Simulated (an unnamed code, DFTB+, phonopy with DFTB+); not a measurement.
# MgTe (Fm-3m): a ladder of cost for phonons

Aim: how near do cheap force models come to DFT for the phonons of MgTe (Fm-3m)?

Program: the unnamed code. Level of theory: DFT LDA, scalar-relativistic, plane waves, PAW (first level). Results are calculated unless marked as measured.

### 1. Set-up

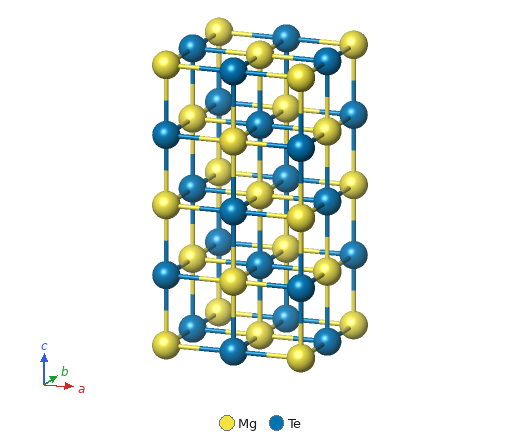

The starting structure, seen slightly off an axis (magnesium yellow, tellurium blue). 1×1×2 cells are drawn. This picture shows the conventional cell, with its axes. Some periodic images of atoms are drawn too.

Coordinates:

```cif
data_structure
_symmetry_space_group_name_H-M 'P 1'
_symmetry_Int_Tables_number 1
_cell_length_a 4.2036
_cell_length_b 4.2036
_cell_length_c 4.2036
_cell_angle_alpha 60.000
_cell_angle_beta 60.000
_cell_angle_gamma 60.000
_cell_volume 52.52
loop_
_atom_site_label
_atom_site_type_symbol
_atom_site_fract_x
_atom_site_fract_y
_atom_site_fract_z
_atom_site_occupancy
Mg1 Mg 0.00000 0.00000 0.00000 1
Te2 Te 0.50000 0.50000 0.50000 1
```

### 2. A probe with smearing

A cheap run with smearing and empty bands tells whether the crystal has a gap, which sets the smearing width and the k meshes later on.

Input file input.yaml:

```yaml
crystal:
  lattice:
    - [-2.97239522, 0.0, 2.97239522]
    - [0.0, 2.97239522, 2.97239522]
    - [-2.97239522, 2.97239522, 0.0]
  atoms:
    - { symbol: Mg, position: [0.0, 0.0, 0.0] }
    - { symbol: Te, position: [0.5, 0.5, 0.5] }
kpoints:
  mp_grid: { grid: [6, 6, 6] }
hamiltonian:
  xc: lda
scf:
  occupations: { method: gaussian, width: 0.1 }
output:
  forces: true
  stress: true
  eigenvalues: true
```

On the command line:

```bash
> dft run input.yaml --threads 2 --pin off --max-ram 5120MiB --backend cpu --events-out ev --progress --plain --runs-dir out
```

Numbers of over 12 decimals in the logs are rounded to 6 here.

Log:

```text
Engine: dft, x86_64-unknown-linux-gnu
Pseudopotentials: kind: paw
Pseudopotential: Mg, paw, valence charge 10, recommended cutoff 420 eV (normal), Mg.paw
Pseudopotential: Te, paw, valence charge 16, recommended cutoff 420 eV (normal), Te.paw
Functional definition: SPW92
  exchange = slater_x
  correlation = pw_c
Crystal: 2 atoms, lattice volume = 52.523 Å³
Basis set: ecut = 420 eV, 965 PW (Γ)
Bands: 17, of which v1, the nominal top of the filled ones, is band 13 counted from 1 (12 counted from 0)
Symmetry: 48 space group operations
Space group: Fm-3m (ITA 225), of the structure as read, at distance tolerance 3.7e-5 Å
k-points: 16 of 216
Non-local potential: Mg, projectors of the file, l = 0: 3, l = 1: 2, l = 2: 1
Non-local potential: Te, projectors of the file, l = 0: 2, l = 1: 2, l = 2: 2, l = 3: 2
PAW form: soft (Blöchl's): semilocal exchange-correlation on the pseudo side does not see the compensation charge
[...]
E_ewald      = -2399.127781
  E_core_change = 0.829141  (= ΣΔE_core)
  E_smearing   = -0.000067  (= −TS)
  E_closure    = 0.000000  (closes the sum)
  Σ components = -8730.469062   (vs F -8730.469062, Δ=0.00e0)
--- Forces (eV/Å), atoms counted from 1 ---
  atom   1  Mg     0.00000000     0.00000000     0.00000000
  atom   2  Te    -0.00000000    -0.00000000     0.00000000
  max |Σ_I F_I| component: 2.85e-29 eV/Å
--- Stress (GPa, compression-positive) ---
       -2.355311      -0.000000       0.000000
        0.000000      -2.355311      -0.000000
        0.000000      -0.000000      -2.355311
  P = ⅓ Tr σ = -2.3553 GPa (-23.553 kbar)
--- Band table (eV; the first three rows and the last of 16) ---
  k-point 0: bands = [... 9 lower, -4.0583, 7.4288, 7.4288, 7.4288, 9.4315, 13.4773, 13.4773, 13.4773]
  k-point 1: bands = [... 9 lower, -3.8347, 5.5945, 7.2805, 7.2805, 10.6259, 13.3614, 13.4230, 13.4230]
  k-point 2: bands = [... 9 lower, -3.2907, 3.4859, 7.0318, 7.0318, 10.6808, 12.2823, 12.2823, 13.7183]
  k-point 15: bands = [... 9 lower, -2.5806, 3.7457, 4.7946, 4.8467, 9.6571, 12.2136, 13.8282, 15.7071]
[key lines of the parts left out:]
SCF converged after 6 iterations
Free energy (F): -8730.469062 eV
Fermi energy:    7.606814 eV
```

Run time: 0.26 s. Hardware: 2 threads of AMD EPYC 9R45, shared host; peak memory 0.32 GiB; 0.41 s of CPU time.

Worked out from the results:

| Property | Result |
| --- | --- |
| pressure | -2.355 GPa |
| volume per atom | 26.26 Å³ |
| gap on the k-mesh | 0.3557 eV |

A gap of 0.36 eV opens on this mesh, so the crystal is taken as an insulator; the start stands at -2.4 GPa.

### 3. Relaxation

Harmonic phonons need atoms free of forces, and the cell at zero pressure is wanted, so the reference level first brings cell and atoms to rest.

input.yaml, the sections that differ from step 2:

```yaml
kpoints:
  mp_grid: { grid: [10, 10, 10] }
scf:
  occupations: { method: gaussian, width: 0.02 }
relax:
  adjacent_minimum: "off"
  f_tol: 0.005
  max_steps: 80
  cell: { stress_tol: 0.05 }
# crystal, hamiltonian, output: as in step 2
```

Log:

```text
[...]
Crystal: 2 atoms, lattice volume = 52.523 Å³
Basis set: ecut = 420 eV, 965 PW (Γ)
Bands: 17, of which v1, the nominal top of the filled ones, is band 13 counted from 1 (12 counted from 0)
Symmetry: 48 space group operations
[...]
k-points: 47 of 1000
[...]
SCF iter   1: F=—  HF=-8730.485097 eV  |F-HF|=—  |Δ(HF+E_count)|=         —  Δρ=5.22e-3  dr2=5.20e-3  ethr=1.77e-3  ⟨swp⟩=6.0  Hψ=4243  notcnv=0
[...]
SCF iter   6: F=-8730.479129 eV  HF=-8730.479129 eV  |F-HF|=7.22e-9  |Δ(HF+E_count)|=   2.41e-7  Δρ=3.91e-6  dr2=9.84e-9  ethr=3.85e-10  ⟨swp⟩=5.2  Hψ=3141  notcnv=0
SCF 1 converged in 6 iterations: F = -8730.479129 eV  dr2 = 9.84e-9
[...]
relax step   1: F+E_penalty+E_count = -8730.47912910 eV  Δ(F+E_penalty+E_count) = +0.000e0 eV  max|allowed force component| = 1.722e-29 eV/Å  Δτ_max = 0.0000 Å  P = -2.405 GPa  Ω = 52.523 Å³  (6 SCF iters, dr2 threshold 1.00e-7 eV, accepted)
[...]
relax step   2: F+E_penalty+E_count = -8730.49760245 eV  Δ(F+E_penalty+E_count) = -1.847e-2 eV  max|allowed force component| = 5.943e-29 eV/Å  Δτ_max = 0.0000 Å  P = +0.905 GPa  Ω = 49.126 Å³  energy of the carried Pulay correction = +4.960e-4 eV  (5 SCF iters, dr2 threshold 2.00e-7 eV, accepted)
[...]
relax step   4: F+E_penalty+E_count = -8730.49975063 eV  Δ(F+E_penalty+E_count) = -2.588e-5 eV  max|allowed force component| = 4.503e-29 eV/Å  Δτ_max = 0.0000 Å  P = -0.002 GPa  Ω = 49.943 Å³  energy of the carried Pulay correction = +3.737e-4 eV  (3 SCF iters, dr2 threshold 1.35e-8 eV, accepted)
[...]
relax step   5: F+E_penalty+E_count = -8730.49938249 eV  Δ(F+E_penalty+E_count) = +3.681e-4 eV  max|allowed force component| = 2.353e-29 eV/Å  Δτ_max = 0.0000 Å  P = -0.003 GPa  Ω = 49.943 Å³  stress off target by 3.27e-3 GPa  SCF on the basis re-selected at this cell (its energy is not comparable with the rows above)  (5 SCF iters)
basis re-selected at this cell: Δ(F+E_penalty+E_count) = +3.681e-4 eV, ΔP = -0.001 GPa vs the last step (what re-selecting the basis moved, of the pressure what is left beyond the Pulay correction that the steps carried, after the strain that the cell walked since its last selection, with what the two solves' SCF thresholds leave and, on support functions, any second-order correction that the steps lacked; it is no m [...]
SCF converged after 5 iterations
Free energy (F): -8730.499382 eV
[...]
Internal energy: -8730.499382 eV  (E = F + TS)
E sigma→0 (E₀):  -8730.499382 eV
Fermi energy:    8.284307 eV
[...]
--- Stress (GPa, compression-positive) ---
       -0.003270       0.000000       0.000000
        0.000000      -0.003270      -0.000000
        0.000000      -0.000000      -0.003270
  P = ⅓ Tr σ = -0.0033 GPa (-0.033 kbar)
--- Band table (eV; the first three rows and the last of 47) ---
  k-point 0: bands = [... 9 lower, -3.6895, 8.0893, 8.0893, 8.0893, 10.4235, 14.1030, 14.1030, 14.1030]
  k-point 1: bands = [... 9 lower, -3.5998, 7.1793, 8.0230, 8.0230, 11.1058, 13.9363, 14.2666, 14.2666]
  k-point 2: bands = [... 9 lower, -3.3447, 5.6943, 7.8653, 7.8653, 11.5979, 13.8782, 13.8782, 14.3736]
  k-point 46: bands = [... 9 lower, -2.0357, 4.3255, 5.0014, 5.2393, 10.9623, 13.4659, 13.9817, 15.6995]
--- Relaxed structure (4 steps of the walk, 4 accepted, 1 SCFs on fresh bases) ---
  F+E_penalty+E_count = -8730.49938249 eV   max|allowed force component| = 2.353e-29 eV/Å   (the final SCF, on the basis selected at the relaxed cell)
  cell:  # Å, volume = 49.9431 Å³
    - [-2.922907, 0, 2.922907]
    - [0, 2.922907, 2.922907]
    - [-2.922907, 2.922907, 0]
  atoms:
    - { symbol: Mg, position: [0, 0, 0] }
    - { symbol: Te, position: [0.500000, 0.500000, 0.500000] }
```

Run time: 2 s. Hardware: 2 threads; peak memory 0.41 GiB; 3.7 s of CPU time.

The steps of the relaxation:

| step | energy less that of the first step (eV) | largest force component (eV/Å) | pressure (GPa) | volume (Å³) |
| --- | --- | --- | --- | --- |
| 1 | 0.0000 | 0.0000 | -2.40 | 52.52 |
| 2 | -0.0185 | 0.0000 | 0.91 | 49.13 |
| 3 | -0.0206 | 0.0000 | -0.07 | 50.01 |
| 4 | -0.0206 | 0.0000 | 0.00 | 49.94 |
| 5* | -0.0203 | 0.0000 | 0.00 | 49.94 |

Relaxation steps marked * repeat the geometry before them on a plane-wave basis chosen anew for their cell, so energy and pressure can jump there.

Forces are held to the 48 operations that the run works with; a distortion that breaks them can't arise in this run.

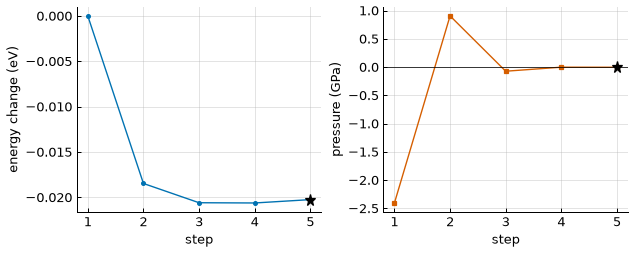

Energy and pressure along the relaxation. Stars mark steps on a basis chosen anew.

```csv
"conventional cell, symmetrised",before,after,change
a (Å),5.945,5.846,-1.7 %
b (Å),5.945,5.846,-1.7 %
c (Å),5.945,5.846,-1.7 %
volume (Å³/atom),26.26,24.97,-4.9 %
```

The relaxed structure:

```cif
data_structure
_symmetry_space_group_name_H-M 'P 1'
_symmetry_Int_Tables_number 1
_cell_length_a 4.1336
_cell_length_b 4.1336
_cell_length_c 4.1336
_cell_angle_alpha 60.000
_cell_angle_beta 60.000
_cell_angle_gamma 60.000
_cell_volume 49.94
loop_
_atom_site_label
_atom_site_type_symbol
_atom_site_fract_x
_atom_site_fract_y
_atom_site_fract_z
_atom_site_occupancy
Mg1 Mg 0.00000 0.00000 0.00000 1
Te2 Te 0.50000 0.50000 0.50000 1
```

Numbers from this step:

* pressure: -0.003270 GPa
* gap on the k-mesh: 0.3900 eV
* volume per atom: 24.97 Å³

### 4. Tight relaxation

Linear response wants forces and stress near zero, so the relaxation is tightened. Mesh or smearing change with it, which can move the cell a little.

Input file input.yaml:

```yaml
crystal:
  lattice:
    - [-2.9229072269, 0.0, 2.9229072269]
    - [0.0, 2.9229072269, 2.9229072269]
    - [-2.9229072269, 2.9229072269, 0.0]
  atoms:
    - { symbol: Mg, position: [0.0, 0.0, 0.0] }
    - { symbol: Te, position: [0.5, 0.5, 0.5] }
kpoints:
  mp_grid: { grid: [12, 12, 12] }
hamiltonian:
  xc: lda
scf:
  occupations: { method: fixed }
output:
  forces: true
  stress: true
  eigenvalues: true
relax:
  adjacent_minimum: "off"
  f_tol: 0.001
  max_steps: 60
  cell: { stress_tol: 0.01 }
```

Log:

```text
[...]
Crystal: 2 atoms, lattice volume = 49.943 Å³
Basis set: ecut = 420 eV, 941 PW (Γ)
Bands: 17, of which v1, the nominal top of the filled ones, is band 13 counted from 1 (12 counted from 0)
Symmetry: 48 space group operations
[...]
k-points: 72 of 1728
[...]
SCF iter   1: F=—  HF=-8730.505586 eV  |F-HF|=—  |Δ(HF+E_count)|=         —  Δρ=5.47e-3  dr2=5.20e-3  ethr=1.77e-3  ⟨swp⟩=4.8  Hψ=5469  notcnv=0  defer=122
[...]
SCF iter   6: F=-8730.499573 eV  HF=-8730.499573 eV  |F-HF|=5.78e-8  |Δ(HF+E_count)|=   2.37e-7  Δρ=1.22e-5  dr2=6.60e-8  ethr=3.85e-10  ⟨swp⟩=6.6  Hψ=6470  notcnv=0
SCF 1 converged in 6 iterations: F = -8730.499573 eV  dr2 = 6.60e-8
[...]
relax step   1: F+E_penalty+E_count = -8730.49957315 eV  Δ(F+E_penalty+E_count) = +0.000e0 eV  max|allowed force component| = 1.203e-29 eV/Å  Δτ_max = 0.0000 Å  P = -0.004 GPa  Ω = 49.943 Å³  (6 SCF iters, dr2 threshold 1.00e-7 eV, accepted)
[...]
SCF 2 converged in 5 iterations: F = -8730.499573 eV  dr2 = 6.42e-13
relax step   2: F+E_penalty+E_count = -8730.49957319 eV  Δ(F+E_penalty+E_count) = -3.125e-8 eV  max|allowed force component| = 1.905e-29 eV/Å  Δτ_max = 0.0000 Å  P = -0.004 GPa  Ω = 49.943 Å³  stress off target by 4.28e-3 GPa  SCF on the basis re-selected at this cell (its energy is not comparable with the rows above)  (5 SCF iters)
basis re-selected at this cell: Δ(F+E_penalty+E_count) = -3.125e-8 eV, ΔP = +0.000 GPa vs the last step (what re-selecting the basis moved, of the pressure what is left beyond the Pulay correction that the steps carried, after the strain that the cell walked since its last selection, with what the two solves' SCF thresholds leave and, on support functions, any second-order correction that the steps lacked; it is no m [...]
SCF converged after 5 iterations
Free energy (F): -8730.499573 eV
[...]
Internal energy: -8730.499573 eV  (E = F + TS)
E sigma→0 (E₀):  -8730.499573 eV
Fermi energy:    8.091803 eV
[...]
--- Stress (GPa, compression-positive) ---
       -0.004277      -0.000000       0.000000
       -0.000000      -0.004277      -0.000000
        0.000000      -0.000000      -0.004277
  P = ⅓ Tr σ = -0.0043 GPa (-0.043 kbar)
--- Band table (eV; the first three rows and the last of 72) ---
  k-point 0: bands = [... 9 lower, -3.6896, 8.0891, 8.0891, 8.0891, 10.4234, 14.1030, 14.1030, 14.1030]
  k-point 1: bands = [... 9 lower, -3.6271, 7.4082, 8.0423, 8.0423, 10.9540, 13.9570, 14.2296, 14.2296]
  k-point 2: bands = [... 9 lower, -3.4461, 6.1917, 7.9229, 7.9229, 11.5323, 14.1135, 14.1235, 14.1235]
  k-point 71: bands = [... 9 lower, -2.0315, 4.6396, 4.6396, 5.1734, 11.4350, 13.4307, 14.5370, 14.5370]
--- Relaxed structure (1 steps of the walk, 1 accepted, 1 SCFs on fresh bases) ---
[...]
cell:  # Å, volume = 49.9431 Å³
    - [-2.9229072269, 0.0, 2.9229072269]
    - [0.0, 2.9229072269, 2.9229072269]
    - [-2.9229072269, 2.9229072269, 0.0]
  atoms:
    - { symbol: Mg, position: [0.0, 0.0, 0.0] }
    - { symbol: Te, position: [0.5, 0.5, 0.5] }
```

The job ended after 1.2 s (2 threads; peak memory 0.42 GiB).

Little changed from the start: no atom moved by 0.005 Å and no cell edge by 0.1 %.

Numbers from this step:

* pressure: -0.004277 GPa
* gap on the k-mesh: 0.3875 eV

The pressure is down to 0.004 GPa, small enough for phonons.

(Continued in part 2 of 3.)

[Host names and launcher messages were left out of these logs when they were recorded.]

[Logs are printed without paths, hosts, clocks, repeated set-up lines and the standing remarks that a program may print on its own settings, such as how far it seeks lower states.]

[Hosts, paths, dates, database ids (printed as entryN), source tags and the programs' standing remarks are cut or masked in the printed files.]
